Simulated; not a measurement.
**Carriers in HfO2**

Wanted: the gap, valleys, effective masses and constant-relaxation-time transport of HfO2.

Method: DFT PBEsol, scalar-relativistic, plane waves, PAW; PAW set soft_1.

### Step 1. Starting point

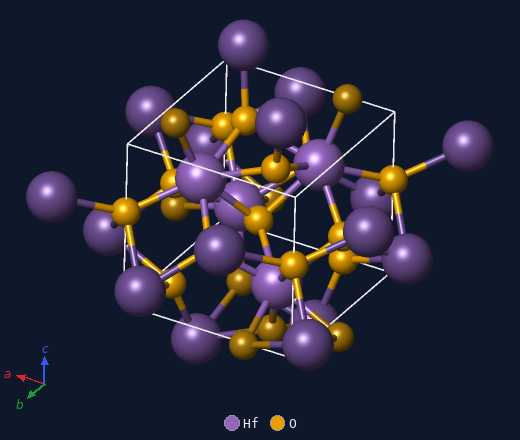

Start, viewed from a free direction; hafnium purple, oxygen orange. Some periodic images of atoms are drawn too.

### Step 2. A first look on a coarse mesh

A coarse mesh with broad smearing shows cheaply whether there is a gap and how far the cell is from rest. The later settings follow from it.

File input.yaml:

```yaml
crystal:
  lattice:
    - [5.0803194, 0.0, 0.0]
    - [0.0, 5.16486745, 0.0]
    - [0.0, 0.0, 4.89088365]
  atoms:
    - { symbol: Hf, position: [0.27740918, 0.28179958, 0.72793206] }
    - { symbol: Hf, position: [0.77740918, 0.21820042, 0.27206794] }
    - { symbol: Hf, position: [0.72259082, 0.71820042, 0.72793206] }
    - { symbol: Hf, position: [0.22259082, 0.78179958, 0.27206794] }
    - { symbol: O, position: [0.5, 0.5, 0.42437501] }
    - { symbol: O, position: [0.0, 0.0, 0.57562499] }
    - { symbol: O, position: [0.5, 0.0, 0.51094555] }
    - { symbol: O, position: [0.0, 0.5, 0.48905445] }
    - { symbol: O, position: [0.31318468, 0.66364878, 0.89546538] }
    - { symbol: O, position: [0.81318468, 0.83635122, 0.10453462] }
    - { symbol: O, position: [0.68681532, 0.33635122, 0.89546538] }
    - { symbol: O, position: [0.18681532, 0.16364878, 0.10453462] }
kpoints:
  mp_grid: { grid: [4, 4, 4] }
hamiltonian:
  xc: pbesol
  pseudopotentials: { kind: paw, paw: { folder: soft_1 }, xc_functional: pbe }
scf:
  occupations: { method: gaussian, width: 0.1 }
output:
  forces: true
  stress: true
  eigenvalues: true
basis:
  ecutwfc: 600.0
```

Run with:

```
> dft run input.yaml --threads 8 --pin off --max-ram 16384MiB --backend cpu --events-out ev --progress --plain --runs-dir out
```

Numbers of over 12 decimals in the logs are rounded to 6 here.

What it wrote:

```text
Engine: dft, aarch64-unknown-linux-gnu
Pseudopotentials: kind: paw
Pseudopotential: Hf, paw, valence charge 26, recommended cutoff 420 eV (normal), soft_1/Hf.paw
Pseudopotential: O, paw, valence charge 6, recommended cutoff 420 eV (normal), soft_1/O.paw
Functional definition: PBEsol
  exchange = pbesol_x
  correlation = pbesol_c
Crystal: 12 atoms, lattice volume = 128.333 Å³
Basis set: ecut = 600 eV, 4283 PW (Γ), exchange–correlation on 90×90×80 points (8 copies of the dense FFT grid, shifted against one another)
Bands: 92, of which v1, the nominal top of the filled ones, is band 76 counted from 1 (75 counted from 0)
Symmetry: 4 space group operations
Space group: P21212 (ITA 18), of the structure as read, at distance tolerance 5.0e-5 Å
k-points: 27 of 64 (time reversal used)
Non-local potential: Hf, projectors of the file, l = 0: 3, l = 1: 2, l = 2: 2, l = 3: 3
Non-local potential: O, projectors of the file, l = 0: 2, l = 1: 2, l = 2: 1
PAW form: soft (Blöchl's): semilocal exchange-correlation on the pseudo side does not see the compensation charge
PAW frozen core: Hf, regenerated for the run's functional, and the local potential with it (the file was generated under x = pbe(κ = 0.804, μ = 0.219515), c = pbe(β = 0.066725))
PAW frozen core: O, regenerated for the run's functional, and the local potential with it (the file was generated under x = pbe(κ = 0.804, μ = 0.219515), c = pbe(β = 0.066725))
PAW one-centre angular grid: Hf, 590 points (default); XC on 64 Gauss nodes
PAW one-centre angular grid: O, 110 points (default); XC on 64 Gauss nodes
Initial density: superposition of atomic densities (chi_scale 0.1, normalization cell, long waves kept (reshape's long-wave potential 0.01 eV rms))
Initial wavefunctions: pseudopotential atomic-orbital guess
Functional: x = pbesol(κ = 0.804, μ = 0.123457), c = pbesol(β = 0.046)
SCF iter   1: F=—  HF=-66906.171538 eV  |F-HF|=—  |Δ(HF+E_count)|=         —  Δρ=9.61e-2  dr2=9.24e0  ethr=3.10e-3  ⟨swp⟩=5.0  Hψ=7765  notcnv=0  defer=5
preconditioner: auto → Resta (q_TF=auto, 2.806 Å⁻¹)  ε∞=5.2  [insulator: Δε(μ)=2.779 eV  Ē_g=19.212 eV  σ=0.100 eV  W_gap=1.00  n_scr=48 (ndim 8)  ℏωp=39.3 eV  f_vac=0.000  D(μ)=0.00/eV (n_scr^D=0)  ε∞_Penn≈5.2]
SCF iter   2: F=—  HF=-66904.083517 eV  |F-HF|=—  |Δ(HF+E_count)|=    2.09e0  Δρ=4.32e-2  dr2=2.03e0  ethr=3.10e-3  ⟨swp⟩=3.0  Hψ=5131  notcnv=0  defer=226
SCF iter   3: F=—  HF=-66903.520759 eV  |F-HF|=—  |Δ(HF+E_count)|=   5.63e-1  Δρ=2.27e-2  dr2=6.04e-1  ethr=1.33e-3  ⟨swp⟩=2.0  Hψ=3948  notcnv=0  defer=226
SCF iter   4: F=—  HF=-66903.381553 eV  |F-HF|=—  |Δ(HF+E_count)|=   1.39e-1  Δρ=8.49e-3  dr2=5.26e-2  ethr=3.97e-4  ⟨swp⟩=2.1  Hψ=4522  notcnv=0  defer=226
SCF iter   5: F=—  HF=-66903.405517 eV  |F-HF|=—  |Δ(HF+E_count)|=   2.40e-2  Δρ=3.04e-3  dr2=1.44e-2  ethr=3.46e-5  ⟨swp⟩=2.1  Hψ=3676  notcnv=0  defer=118
automatic band count: iteration 5 solves 88 bands in place of 92: the levels show a gap, and the empty bands left out lie too high to hold charge; the band table lists the bands solved (type scf.n_extra_bands for more)
SCF iter   6: F=—  HF=-66903.399552 eV  |F-HF|=—  |Δ(HF+E_count)|=   5.96e-3  Δρ=9.10e-4  dr2=8.99e-4  ethr=9.49e-6  ⟨swp⟩=2.0  Hψ=4346  notcnv=0  defer=118
SCF iter   7: F=—  HF=-66903.400326 eV  |F-HF|=—  |Δ(HF+E_count)|=   7.74e-4  Δρ=6.86e-4  dr2=4.60e-4  ethr=5.92e-7  ⟨swp⟩=2.0  Hψ=4367  notcnv=0  defer=118
SCF iter   8: F=—  HF=-66903.400262 eV  |F-HF|=—  |Δ(HF+E_count)|=   6.36e-5  Δρ=2.89e-4  dr2=8.41e-5  ethr=3.02e-7  ⟨swp⟩=2.0  Hψ=3927  notcnv=0  defer=118
SCF iter   9: F=—  HF=-66903.400180 eV  |F-HF|=—  |Δ(HF+E_count)|=   8.26e-5  Δρ=3.82e-5  dr2=1.97e-6  ethr=5.53e-8  ⟨swp⟩=2.0  Hψ=3903  notcnv=0  defer=118
SCF iter  10: F=—  HF=-66903.400180 eV  |F-HF|=—  |Δ(HF+E_count)|=   5.96e-7  Δρ=9.03e-6  dr2=1.17e-7  ethr=1.29e-9  ⟨swp⟩=2.0  Hψ=4285  notcnv=0  defer=118
SCF iter  11: F=-66903.400180 eV  HF=-66903.400180 eV  |F-HF|=1.11e-8  |Δ(HF+E_count)|=   2.13e-8  Δρ=3.99e-6  dr2=1.64e-8  ethr=6.58e-11  ⟨swp⟩=11.0  Hψ=10335  notcnv=0
SCF 1 converged in 11 iterations: F = -66903.400180 eV  dr2 = 1.64e-8
  greatest PAW one-centre occupation: 0.999 electrons in one spin orbital (limit 2), on the Hf atom at site 3 (counted from 0), in its partial waves of l = 0
SCF converged after 11 iterations
Free energy (F): -66903.400180 eV
Harris-Foulkes:  -66903.400180 eV  (|F-HF|=1.11e-8)
Internal energy: -66903.400180 eV  (E = F + TS)
E sigma→0 (E₀):  -66903.400180 eV
Fermi energy:    16.353601 eV
--- Per-component energies (eV) ---
  E_band       = 41.198905
  E_kinetic    = 2973.164462
  E_local      = -27915.603919  (includes V_loc(G=0)·N_el)
  E_nonlocal   = 707.521103
  E_hartree    = 13318.763523
  E_xc         = -1624.608732
  E_vxc        = -1745.592397  (∫ρ·V_xc dr)
  E_paw        = -31574.183736  (= ΣΔE_a)
  E_vpaw       = -615.824374  (= ΣTr[D̂ρ^β])
  E_aug_tail   = 0.001662  (compensation charges beyond the density's cutoff)
  E_ewald      = -22793.741071
  E_core_change = 5.286528  (= ΣΔE_core)
  E_smearing   = -0.000000  (= −TS)
  E_closure    = -0.000000  (closes the sum)
  Σ components = -66903.400180   (vs F -66903.400180, Δ=0.00e0)
--- Forces (eV/Å), atoms counted from 1 ---
  atom   1  Hf    -0.03630620    -0.02645494     0.00010902
  atom   2  Hf    -0.03630620     0.02645494    -0.00010902
  atom   3  Hf     0.03630620     0.02645494     0.00010902
  atom   4  Hf     0.03630620    -0.02645494    -0.00010902
  atom   5  O      0.00000000     0.00000000    -0.08470375
  atom   6  O      0.00000000     0.00000000     0.08470375
  atom   7  O      0.00000000     0.00000000    -0.00621966
  atom   8  O      0.00000000     0.00000000     0.00621966
  atom   9  O      0.01186746     0.01431553    -0.11374058
  atom  10  O      0.01186746    -0.01431553     0.11374058
  atom  11  O     -0.01186746    -0.01431553    -0.11374058
  atom  12  O     -0.01186746     0.01431553     0.11374058
  max |Σ_I F_I| component: 2.26e-17 eV/Å
--- Stress (GPa, compression-positive) ---
        1.282962       0.000000       0.000000
        0.000000       1.735280       0.000000
        0.000000       0.000000       1.928821
  P = ⅓ Tr σ = 1.6490 GPa (16.490 kbar)
--- Band table (eV; the first three rows and the last of 27) ---
  k-point 0: bands = [... 72 lower, 13.4454, 14.2569, 14.3138, 14.3236, 18.4820, 19.0791, 19.4740, 19.9468, ... 8 higher]
  k-point 1: bands = [... 72 lower, 13.6607, 13.7114, 14.3033, 14.3468, 18.5357, 19.0689, 19.6830, 19.9027, ... 8 higher]
  k-point 2: bands = [... 72 lower, 13.6803, 13.8205, 14.4355, 14.4746, 18.2326, 19.2829, 19.9038, 19.9944, ... 8 higher]
  k-point 26: bands = [... 72 lower, 12.9982, 12.9982, 14.2080, 14.2080, 19.4612, 19.4612, 19.6758, 19.6758, ... 8 higher]
```

The job ended after 8.2 s (8 threads of Arm Neoverse V1, shared host; peak memory 1.2 GiB; 62 s of CPU time).

A gap read on the k-mesh alone can miss the band edges.

Numbers from this step:

- free energy: -66903.4002 eV
- pressure: 1.649 GPa
- energy per atom: -5575.2833 eV
- volume per atom: 10.69 Å³/atom
- VBM k: 0, 0, -0.5
- CBM k: 0, 0, -0.5
- gap on the ground-state mesh: 3.758 eV
- direct gap on the ground-state mesh: 3.758 eV

Force by atom:

```
atom  x (eV/Å)  y (eV/Å)  z (eV/Å)   size
 Hf1    -0.036    -0.026     0.000  0.045
 Hf2    -0.036     0.026     0.000  0.045
 Hf3     0.036     0.026     0.000  0.045
 Hf4     0.036    -0.026     0.000  0.045
  O5     0.000     0.000    -0.085  0.085
  O6     0.000     0.000     0.085  0.085
  O7     0.000     0.000    -0.006  0.006
  O8     0.000     0.000     0.006  0.006
  O9     0.012     0.014    -0.114  0.115
 O10     0.012    -0.014     0.114  0.115
 O11    -0.012    -0.014    -0.114  0.115
 O12    -0.012     0.014     0.114  0.115
```

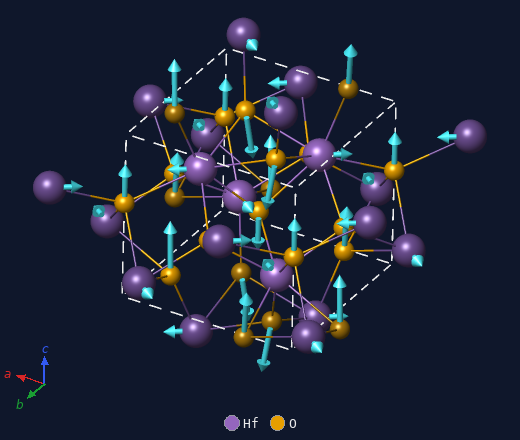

Force as arrows, the longest 0.115 eV/Å. Some periodic images of atoms are drawn too.

The cell starts compressed (1.6 GPa), and the mesh shows a gap of 3.76 eV.

[end of part 1 of 5]

[Launcher and loader lines and one remark on files are left out of these logs.]

[Logs are printed without paths, hosts, clocks, repeated set-up lines and the standing remarks that a program may print on its own settings, such as how far it seeks lower states.]

[Hosts, paths, dates, database ids (printed as entryN), source tags and the programs' standing remarks are cut or masked in the printed files.]
